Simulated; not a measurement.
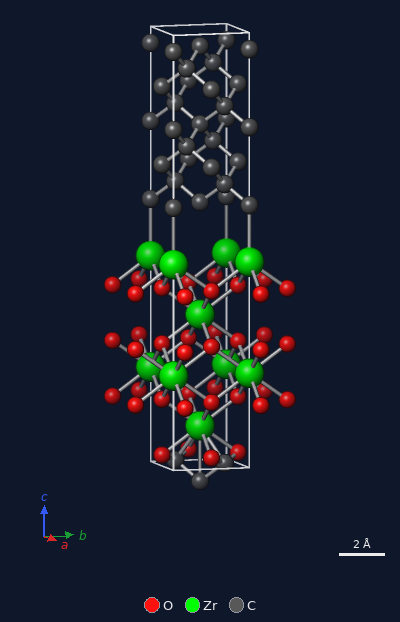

Fig. 1: The structure as given in the input (ball-and-stick view of the cell of the calculation, seen slightly off an axis; bonded neighbours outside the cell are drawn too).

**Geometry relaxation of ZrC5O2 (part 1 of 3)**

The run: geometry relaxation of ZrC5O2 (interface cell, 32 atoms in the cell). Method and program: DFT PBEsol, scalar-relativistic, plane waves, PAW, no spin polarisation.

The structure derives from an entry of the Crystallography Open Database. It belongs to a series of runs on one base structure; here: film shifted by (0, 0) in the plane.

**What the program printed**
```
Warning: the atoms were moved onto the symmetric positions of the space group found under crystal.symmetry.tolerance 1.0e-5 (fractional; no operation is sought that the atoms, as they stand in a round, miss by more than twice it, and no atom is moved by as much as it), and the run uses the moved positions. Before a round's move an operation carried an atom to 5.78e-6 Å from where it should land, the largest such distance. Atom 30 (counting from 0) moved farthest, by 4.20e-6 Å; the longest move in fractions of the cell, of whichever atom, is 0.11 of the tolerance, in 1 round. To run the atoms as typed, lower crystal.symmetry.tolerance until the operations that they miss are no longer found, or set crystal.symmetry.detect: false (a key that needs symmetry detection or time reversal refuses this as the deck is read). The positions used, in the order of the run's atom list: position: [0.5, 5.4643789493269423e-17, 0.0252746666]; position: [3.5128150388530344e-17, 0.5000000000000001, 0.0252746666]; position: [-0.5, -0.4999999999999999, 0.0892732884]; position: [3.5128150388530344e-17, -0.4999999999999999, 0.1532719102]; position: [-0.5, 5.4643789493269423e-17, 0.1532719102]; position: [-1.0, -1.0, 0.2172705319]; position: [-0.5, -1.0, 0.2812691537]; position: [-1.0, -0.4999999999999999, 0.2812691537]; position: [-1.4999999999999998, -1.5, 0.3452677755]; position: [-1.0, -1.5, 0.4092663972]; position: [-1.4999999999999998, -1.0, 0.4092663972]; position: [-1.9999999999999998, -1.9999999999999998, 0.473265019]; position: [-1.9999999999999998, -1.9999999999999998, 0.6036822989]; position: [-2.5, -1.5, 0.6036822989]; position: [-2.75, -1.75, 0.648503922]; position: [-2.25, -2.2499999999999996, 0.648503922]; position: [-2.5, -1.9999999999999998, 0.6933255451]; position: [-3.0, -1.5, 0.6933255451]; position: [-3.25, -1.75, 0.7381471682]; position: [-2.75, -2.2499999999999996, 0.7381471682]; position: [-3.0, -1.9999999999999998, 0.7829687912]; position: [-3.5, -1.5, 0.7829687912]; position: [-3.75, -1.75, 0.8277904143]; position: [-3.25, -2.2499999999999996, 0.8277904143]; position: [-3.5, -1.9999999999999998, 0.8726120374]; position: [-4.0, -1.5, 0.8726120374]; position: [-4.25, -1.75, 0.9174336605]; position: [-3.75, -2.2499999999999996, 0.9174336605]; position: [-4.0, -1.9999999999999998, 0.9622552836]; position: [-4.5, -1.5, 0.9622552836]; position: [-4.75, -1.75, 1.0070769067]; position: [-4.25, -2.2499999999999996, 1.0070769067];
Engine: dft, aarch64-unknown-linux-gnu
Pseudopotentials: kind: paw
Pseudopotential: O, paw, valence charge 6, recommended cutoff 420 eV (normal), O.paw
Pseudopotential: Zr, paw, valence charge 12, recommended cutoff 420 eV (normal), Zr.paw
Pseudopotential: C, paw, valence charge 4, recommended cutoff 420 eV (normal), C.paw
Functional definition: PBEsol
  exchange = pbesol_x
  correlation = pbesol_c
Crystal: 32 atoms, lattice volume = 253.679 Å³
Basis set: ecut = 420 eV, 4935 PW (Γ), exchange–correlation on 48×48×270 points (8 copies of the dense FFT grid, shifted against one another)
Bands: 120, of which v1, the nominal top of the filled ones, is band 88 counted from 1 (87 counted from 0)
Symmetry: 4 space group operations
Space group: Cmm2 (ITA 35), of the structure as read, at distance tolerance 6.3e-5 Å
k-points: 21 of 64
Non-local potential: O, projectors of the file, l = 0: 2, l = 1: 2, l = 2: 1
Non-local potential: Zr, projectors of the file, l = 0: 3, l = 1: 2, l = 2: 2, l = 3: 2
Non-local potential: C, projectors of the file, l = 0: 2, l = 1: 2, l = 2: 1
PAW form: soft (Blöchl's): semilocal exchange-correlation on the pseudo side does not see the compensation charge
PAW frozen core: O, regenerated for the run's functional, and the local potential with it (the file was generated under x = pbe(κ = 0.804, μ = 0.2195149727645171), c = pbe(β = 0.06672455060314922))
PAW frozen core: Zr, regenerated for the run's functional, and the local potential with it (the file was generated under x = pbe(κ = 0.804, μ = 0.2195149727645171), c = pbe(β = 0.06672455060314922))
PAW frozen core: C, regenerated for the run's functional, and the local potential with it (the file was generated under x = pbe(κ = 0.804, μ = 0.2195149727645171), c = pbe(β = 0.06672455060314922))
PAW one-centre angular grid: O, 110 points (default); XC on 64 Gauss nodes
PAW one-centre angular grid: Zr, 590 points (default); XC on 64 Gauss nodes
PAW one-centre angular grid: C, 110 points (default); XC on 64 Gauss nodes
Initial density: superposition of atomic densities (neutral atoms: chi_scale 0, normalization atom), corrected by the library's trained network
Initial wavefunctions: pseudopotential atomic-orbital guess
Functional: x = pbesol(κ = 0.804, μ = 0.12345679012345678), c = pbesol(β = 0.046)
SCF iter   1: F=—  HF=-25932.746867 eV  |F-HF|=—  |Δ(HF+E_count)|=         —  Δρ=2.31e-2  dr2=3.35e0  ethr=1.77e-3  ⟨swp⟩=6.4  Hψ=10585  notcnv=0  defer=145
preconditioner: auto → Resta (q_TF=auto, 2.567 Å⁻¹)  ε∞=4.4  [insulator: Δε(μ)=0.091 eV  Ē_g=16.336 eV  σ=0.050 eV  W_gap=0.79  n_scr=80 (ndim 8)  ℏωp=30.2 eV  f_vac=0.006  D(μ)=0.91/eV (n_scr^D=4)  ε∞_Penn≈4.4]
SCF iter   2: F=—  HF=-25932.356580 eV  |F-HF|=—  |Δ(HF+E_count)|=   3.90e-1  Δρ=9.01e-3  dr2=7.92e-1  ethr=1.77e-3  ⟨swp⟩=2.0  Hψ=2980  notcnv=0  defer=353
preconditioner: auto → Kerker (q_TF=auto, 2.567 Å⁻¹)  [metal: Δε(μ)=0.046 eV  Ē_g=16.379 eV  σ=0.050 eV  W_gap=0.43  n_scr=80 (ndim 8)  ℏωp=30.2 eV  f_vac=0.006  D(μ)=4.37/eV (n_scr^D=14)]
SCF iter   3: F=—  HF=-25932.308177 eV  |F-HF|=—  |Δ(HF+E_count)|=   4.84e-2  Δρ=4.57e-3  dr2=4.34e-1  ethr=4.50e-4  ⟨swp⟩=1.7  Hψ=2290  notcnv=0  defer=482
SCF iter   4: F=—  HF=-25932.269280 eV  |F-HF|=—  |Δ(HF+E_count)|=   3.89e-2  Δρ=1.59e-3  dr2=1.25e-1  ethr=2.47e-4  ⟨swp⟩=2.0  Hψ=2281  notcnv=0  defer=483
SCF iter   5: F=—  HF=-25932.255155 eV  |F-HF|=—  |Δ(HF+E_count)|=   1.41e-2  Δρ=9.86e-4  dr2=2.45e-2  ethr=7.10e-5  ⟨swp⟩=1.2  Hψ=2800  notcnv=0  defer=484
SCF iter   6: F=—  HF=-25932.251672 eV  |F-HF|=—  |Δ(HF+E_count)|=   3.48e-3  Δρ=3.82e-4  dr2=3.34e-3  ethr=1.39e-5  ⟨swp⟩=2.0  Hψ=2845  notcnv=0  defer=484
SCF iter   7: F=—  HF=-25932.251439 eV  |F-HF|=—  |Δ(HF+E_count)|=   2.33e-4  Δρ=2.27e-4  dr2=1.84e-3  ethr=1.90e-6  ⟨swp⟩=2.2  Hψ=2610  notcnv=0  defer=484
SCF iter   8: F=—  HF=-25932.251404 eV  |F-HF|=—  |Δ(HF+E_count)|=   3.53e-5  Δρ=1.57e-4  dr2=1.02e-3  ethr=1.05e-6  ⟨swp⟩=1.1  Hψ=2032  notcnv=0  defer=484
SCF iter   9: F=—  HF=-25932.251374 eV  |F-HF|=—  |Δ(HF+E_count)|=   3.04e-5  Δρ=9.60e-5  dr2=3.87e-4  ethr=5.78e-7  ⟨swp⟩=1.0  Hψ=2029  notcnv=0  defer=484
SCF iter  10: F=—  HF=-25932.251352 eV  |F-HF|=—  |Δ(HF+E_count)|=   2.14e-5  Δρ=7.35e-5  dr2=2.13e-4  ethr=2.20e-7  ⟨swp⟩=1.5  Hψ=2215  notcnv=0  defer=484
SCF iter  11: F=—  HF=-25932.251339 eV  |F-HF|=—  |Δ(HF+E_count)|=   1.30e-5  Δρ=3.38e-5  dr2=8.46e-5  ethr=1.21e-7  ⟨swp⟩=1.4  Hψ=2043  notcnv=0  defer=484
SCF iter  12: F=—  HF=-25932.251747 eV  |F-HF|=—  |Δ(HF+E_count)|=   4.08e-4  Δρ=2.26e-5  dr2=1.59e-5  ethr=4.80e-8  ⟨swp⟩=1.9  Hψ=2711  notcnv=0  defer=485
SCF iter  13: F=—  HF=-25932.251745 eV  |F-HF|=—  |Δ(HF+E_count)|=   1.87e-6  Δρ=1.08e-5  dr2=3.11e-6  ethr=9.03e-9  ⟨swp⟩=2.0  Hψ=2891  notcnv=0  defer=485
SCF iter  14: F=—  HF=-25932.251745 eV  |F-HF|=—  |Δ(HF+E_count)|=   3.09e-7  Δρ=4.50e-6  dr2=3.92e-7  ethr=1.77e-9  ⟨swp⟩=2.0  Hψ=2915  notcnv=0  defer=485
SCF iter  15: F=-25932.251745 eV  HF=-25932.251745 eV  |F-HF|=6.65e-8  |Δ(HF+E_count)|=   4.88e-8  Δρ=2.04e-6  dr2=7.41e-8  ethr=5.68e-11  ⟨swp⟩=17.4  Hψ=21247  notcnv=0
SCF 1 converged in 15 iterations: F = -25932.251745 eV  dr2 = 7.41e-8
  greatest PAW one-centre occupation: 0.996 electrons in one spin orbital (limit 2), on the Zr atom at site 2 (counted from 0), in its partial waves of l = 0
relax step   1: F+E_penalty+E_count = -25932.25174457 eV  Δ(F+E_penalty+E_count) = +0.000e0 eV  max|allowed force component| = 1.143e1 eV/Å  Δτ_max = 0.0000 Å  P = +12.165 GPa  Ω = 253.679 Å³  fix = [a, b, alpha, beta, gamma]  reactions: a +16.354, b +16.354 GPa; gamma +11.972 GPa/rad  (15 SCF iters, dr2 threshold 1.00e-7 eV, accepted)
Crystal: 32 atoms, lattice volume = 249.191 Å³
Basis set: ecut = 420 eV, 4829 PW (Γ), exchange–correlation on 48×48×270 points (8 copies of the dense FFT grid, shifted against one another)
Initial density: handed on by an earlier stage of this run
Initial wavefunctions: those handed on with the density
SCF iter   1: F=—  HF=-25937.712842 eV  |F-HF|=—  |Δ(HF+E_count)|=         —  Δρ=3.46e-2  dr2=2.10e1  ethr=3.10e-3  ⟨swp⟩=5.4  Hψ=9409  notcnv=0  defer=122
preconditioner: auto → Kerker (q_TF=auto, 2.575 Å⁻¹)  [metal: Δε(μ)=0.032 eV  Ē_g=16.549 eV  σ=0.050 eV  W_gap=0.35  n_scr=78 (ndim 8)  ℏωp=30.5 eV  f_vac=0.006  D(μ)=4.79/eV (n_scr^D=22)]
SCF iter   2: F=—  HF=-25937.127284 eV  |F-HF|=—  |Δ(HF+E_count)|=   5.86e-1  Δρ=1.68e-2  dr2=7.02e0  ethr=3.10e-3  ⟨swp⟩=1.2  Hψ=2903  notcnv=0  defer=200
preconditioner: auto → Resta (q_TF=auto, 2.575 Å⁻¹)  ε∞=4.4  [insulator: Δε(μ)=0.114 eV  Ē_g=16.568 eV  σ=0.050 eV  W_gap=0.75  n_scr=78 (ndim 8)  ℏωp=30.5 eV  f_vac=0.005  D(μ)=4.04/eV (n_scr^D=10)  ε∞_Penn≈4.4]
SCF iter   3: F=—  HF=-25936.780805 eV  |F-HF|=—  |Δ(HF+E_count)|=   3.46e-1  Δρ=5.64e-3  dr2=3.11e-1  ethr=3.10e-3  ⟨swp⟩=2.0  Hψ=2392  notcnv=0  defer=216
SCF iter   4: F=—  HF=-25936.756880 eV  |F-HF|=—  |Δ(HF+E_count)|=   2.39e-2  Δρ=1.97e-3  dr2=3.01e-2  ethr=1.77e-4  ⟨swp⟩=2.4  Hψ=3231  notcnv=0  defer=481
SCF iter   5: F=—  HF=-25936.754219 eV  |F-HF|=—  |Δ(HF+E_count)|=   2.66e-3  Δρ=1.34e-3  dr2=4.05e-2  ethr=1.71e-5  ⟨swp⟩=2.0  Hψ=3108  notcnv=0  defer=481
SCF iter   6: F=—  HF=-25936.753503 eV  |F-HF|=—  |Δ(HF+E_count)|=   7.16e-4  Δρ=5.83e-4  dr2=7.66e-3  ethr=1.71e-5  ⟨swp⟩=1.6  Hψ=2097  notcnv=0  defer=478
SCF iter   7: F=—  HF=-25936.753223 eV  |F-HF|=—  |Δ(HF+E_count)|=   2.80e-4  Δρ=1.66e-4  dr2=7.98e-4  ethr=4.35e-6  ⟨swp⟩=1.1  Hψ=2042  notcnv=0  defer=478
SCF iter   8: F=—  HF=-25936.753630 eV  |F-HF|=—  |Δ(HF+E_count)|=   4.07e-4  Δρ=5.14e-5  dr2=3.32e-5  ethr=4.53e-7  ⟨swp⟩=1.4  Hψ=2231  notcnv=0  defer=479
SCF iter   9: F=-25936.753628 eV  HF=-25936.753630 eV  |F-HF|=2.31e-6  |Δ(HF+E_count)|=   2.91e-7  Δρ=1.63e-5  dr2=2.75e-6  ethr=1.82e-9  ⟨swp⟩=23.0  Hψ=25850  notcnv=0
the search or the solves at the SCF's close seem to have found levels that the self-consistency loop had missed (the run counts 1). By its estimate they hold under 1e-12 electrons; where the run keeps them, the occupations were computed again with them
SCF 2 converged in 9 iterations: F = -25936.753628 eV  dr2 = 2.75e-6
relax step   2: F+E_penalty+E_count = -25936.75362755 eV  Δ(F+E_penalty+E_count) = -4.502e0 eV  max|allowed force component| = 8.943e0 eV/Å  Δτ_max = 0.1947 Å  P = +11.001 GPa  Ω = 249.191 Å³  energy of the carried Pulay correction = +2.389e-2 eV  fix = [a, b, alpha, beta, gamma]  reactions: a +11.802, b +11.802 GPa; gamma +8.924 GPa/rad  (9 SCF iters, dr2 threshold 3.20e-6 eV, accepted)
[... from here on the SCF iterations and repeated set-up lines of each step are left out, up to the last step ...]
SCF 3 converged in 14 iterations: F = -25940.843632 eV  dr2 = 5.89e-7
relax step   3: F+E_penalty+E_count = -25940.84363167 eV  Δ(F+E_penalty+E_count) = -4.090e0 eV  max|allowed force component| = 2.271e0 eV/Å  Δτ_max = 0.1958 Å  P = +2.701 GPa  Ω = 250.998 Å³  energy of the carried Pulay correction = +1.422e-2 eV  fix = [a, b, alpha, beta, gamma]  reactions: a +3.330, b +3.330 GPa; gamma +2.387 GPa/rad  (14 SCF iters, dr2 threshold 3.20e-6 eV, accepted)
SCF 4 converged in 13 iterations: F = -25941.589308 eV  dr2 = 9.02e-7
relax step   4: F+E_penalty+E_count = -25941.58930815 eV  Δ(F+E_penalty+E_count) = -7.457e-1 eV  max|allowed force component| = 7.196e-1 eV/Å  Δτ_max = 0.2000 Å  P = +2.126 GPa  Ω = 251.314 Å³  energy of the carried Pulay correction = +1.253e-2 eV  fix = [a, b, alpha, beta, gamma]  reactions: a +1.993, b +1.993 GPa; gamma -0.273 GPa/rad  (13 SCF iters, dr2 threshold 3.20e-6 eV, accepted)
SCF 5 converged in 12 iterations: F = -25941.722612 eV  dr2 = 2.24e-6
relax step   5: F+E_penalty+E_count = -25941.72261174 eV  Δ(F+E_penalty+E_count) = -1.333e-1 eV  max|allowed force component| = 7.201e-1 eV/Å  Δτ_max = 0.0894 Å  P = +0.848 GPa  Ω = 252.466 Å³  energy of the carried Pulay correction = +6.414e-3 eV  fix = [a, b, alpha, beta, gamma]  reactions: a +0.982, b +0.982 GPa; gamma -0.991 GPa/rad  (12 SCF iters, dr2 threshold 3.20e-6 eV, accepted)
SCF 6 converged in 13 iterations: F = -25941.720023 eV  dr2 = 2.56e-6
relax step   6: F+E_penalty+E_count = -25941.72002312 eV  Δ(F+E_penalty+E_count) = +2.589e-3 eV  max|allowed force component| = 6.659e-1 eV/Å  Δτ_max = 0.0788 Å  P = +0.520 GPa  Ω = 253.793 Å³  energy of the carried Pulay correction = -5.985e-4 eV  fix = [a, b, alpha, beta, gamma]  reactions: a +1.089, b +1.089 GPa; gamma -1.500 GPa/rad  (13 SCF iters, dr2 threshold 3.20e-6 eV, accepted)
SCF 7 converged in 12 iterations: F = -25941.748259 eV  dr2 = 2.82e-6
relax step   7: F+E_penalty+E_count = -25941.74825912 eV  Δ(F+E_penalty+E_count) = -2.824e-2 eV  max|allowed force component| = 7.117e-2 eV/Å  Δτ_max = 0.0455 Å  P = +0.590 GPa  Ω = 253.324 Å³  energy of the carried Pulay correction = +1.878e-3 eV  fix = [a, b, alpha, beta, gamma]  reactions: a +1.027, b +1.027 GPa; gamma -1.145 GPa/rad  (12 SCF iters, dr2 threshold 3.20e-6 eV, accepted)
SCF 8 converged in 11 iterations: F = -25941.749985 eV  dr2 = 6.47e-8
relax step   8: F+E_penalty+E_count = -25941.74998509 eV  Δ(F+E_penalty+E_count) = -1.726e-3 eV  max|allowed force component| = 7.122e-2 eV/Å  Δτ_max = 0.0045 Å  P = +0.780 GPa  Ω = 253.142 Å³  energy of the carried Pulay correction = +2.835e-3 eV  fix = [a, b, alpha, beta, gamma]  reactions: a +1.153, b +1.153 GPa; gamma -1.146 GPa/rad  (11 SCF iters, dr2 threshold 3.17e-7 eV, accepted)
SCF 9 converged in 9 iterations: F = -25941.750717 eV  dr2 = 1.95e-7
relax step   9: F+E_penalty+E_count = -25941.75071667 eV  Δ(F+E_penalty+E_count) = -7.316e-4 eV  max|allowed force component| = 2.512e-2 eV/Å  Δτ_max = 0.0043 Å  P = +0.848 GPa  Ω = 253.063 Å³  energy of the carried Pulay correction = +3.252e-3 eV  fix = [a, b, alpha, beta, gamma]  reactions: a +1.250, b +1.250 GPa; gamma -1.117 GPa/rad  (9 SCF iters, dr2 threshold 3.17e-7 eV, accepted)
SCF 10 converged in 11 iterations: F = -25941.750700 eV  dr2 = 1.58e-8
relax step  10: F+E_penalty+E_count = -25941.75069992 eV  Δ(F+E_penalty+E_count) = +1.675e-5 eV  max|allowed force component| = 5.732e-3 eV/Å  Δτ_max = 0.0038 Å  P = +0.838 GPa  Ω = 253.082 Å³  energy of the carried Pulay correction = +3.156e-3 eV  fix = [a, b, alpha, beta, gamma]  reactions: a +1.259, b +1.259 GPa; gamma -1.095 GPa/rad  (11 SCF iters, dr2 threshold 3.95e-8 eV, accepted)
Initial wavefunctions: pseudopotential atomic-orbital guess (no wavefunctions were taken with the density)
iter 1 solved again at ethr=2.09e-7 eV; its pass at ethr=3.10e-3 eV (dr2=3.68e-4 eV) is discarded
SCF iter   1: F=—  HF=-25941.747039 eV  |F-HF|=—  |Δ(HF+E_count)|=         —  Δρ=2.35e-5  dr2=3.76e-7  ethr=2.09e-7  ⟨swp⟩=3.7  Hψ=18025  notcnv=0
preconditioner: auto → Kerker (q_TF=auto, 2.568 Å⁻¹)  [metal: Δε(μ)=0.030 eV  Ē_g=16.397 eV  σ=0.050 eV  W_gap=0.31  n_scr=80 (ndim 8)  ℏωp=30.3 eV  f_vac=0.007  D(μ)=8.21/eV (n_scr^D=58)]
SCF iter   2: F=—  HF=-25941.747487 eV  |F-HF|=—  |Δ(HF+E_count)|=   4.47e-4  Δρ=1.23e-5  dr2=1.03e-7  ethr=2.14e-10  ⟨swp⟩=3.0  Hψ=5137  notcnv=0
SCF iter   3: F=—  HF=-25941.747487 eV  |F-HF|=—  |Δ(HF+E_count)|=   7.22e-8  Δρ=1.62e-6  dr2=2.13e-8  ethr=5.87e-11  ⟨swp⟩=2.1  Hψ=3335  notcnv=0
SCF iter   4: F=—  HF=-25941.747487 eV  |F-HF|=—  |Δ(HF+E_count)|=  1.31e-10  Δρ=6.05e-7  dr2=1.33e-8  ethr=1.21e-11  ⟨swp⟩=1.0  Hψ=2520  notcnv=0
SCF iter   5: F=—  HF=-25941.747487 eV  |F-HF|=—  |Δ(HF+E_count)|=  5.24e-10  Δρ=2.96e-7  dr2=7.28e-9  ethr=7.54e-12  ⟨swp⟩=1.0  Hψ=2520  notcnv=0
SCF iter   6: F=-25941.747487 eV  HF=-25941.747487 eV  |F-HF|=8.48e-10  |Δ(HF+E_count)|=  5.64e-10  Δρ=1.92e-7  dr2=8.87e-10  ethr=1.64e-12  ⟨swp⟩=8.6  Hψ=13913  notcnv=0
SCF 11 converged in 6 iterations: F = -25941.747487 eV  dr2 = 8.87e-10
relax step  11: F+E_penalty+E_count = -25941.74748667 eV  Δ(F+E_penalty+E_count) = +3.213e-3 eV  max|allowed force component| = 5.605e-3 eV/Å  Δτ_max = 0.0000 Å  P = +0.836 GPa  Ω = 253.082 Å³  fix = [a, b, alpha, beta, gamma]  reactions: a +1.262, b +1.262 GPa; gamma -1.126 GPa/rad  stress off target by 1.77e-2 GPa on what of the cell is left free  SCF on the basis re-selected at this cell (its energy is not comparable with the rows above)  (6 SCF iters)
```

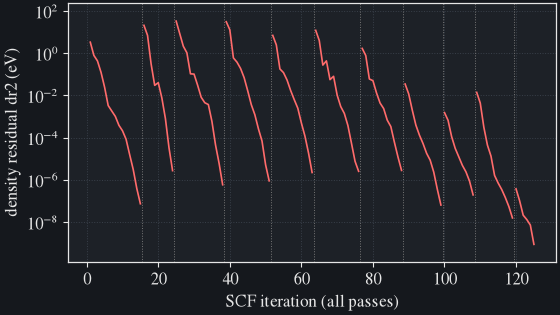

Fig. 2: Convergence of the self-consistent field: density residual dr2 against the SCF iteration. The dotted lines part the SCF passes of the relaxation: geometry steps, rejected trials and re-solves on a re-selected basis. The 11 passes take 6 to 15 iterations each, 125 in all.

Run time: the PBEsol cell relaxation behind this (32 atoms in its input) took 6.1 min (wall time) on 4 threads of Arm Neoverse V1, with a peak memory of 1.2 GiB. Launch command: `dft run input.yaml --threads 4 --pin off --max-ram 10240MiB --backend cpu --events-out ev --progress --plain --runs-dir out`. The host was shared, so the time is rough. The program was a development build.
